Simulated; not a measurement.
# Structure of NbAs₂

NbAs₂, monoclinic, space group C2/m (No. 12), with a = 9.333 Å, b = 3.362 Å, c = 7.773 Å and β = 119.4°. Cell and atoms were relaxed with PBEsol.

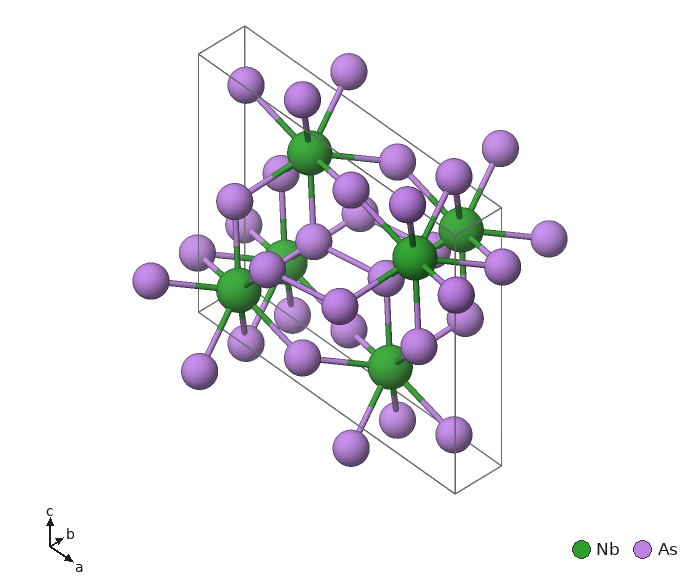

Thin lines mark the conventional cell. Atoms beyond the cell are drawn where they complete the neighbours of those inside.

Each Nb has eight As neighbours, 2.65–2.72 Å away. Taken together, the bonds run through the whole crystal in three dimensions.

With 4 formula units in a cell of 212.5 Å³ the density is 7.59 g/cm³.

Measured cost: 2.5 min on 4 threads of Arm Neoverse V1, shared host (cell relaxation, PBEsol, NbAs2, 6 atoms, k-mesh 14×14×6, cutoff 420 eV).
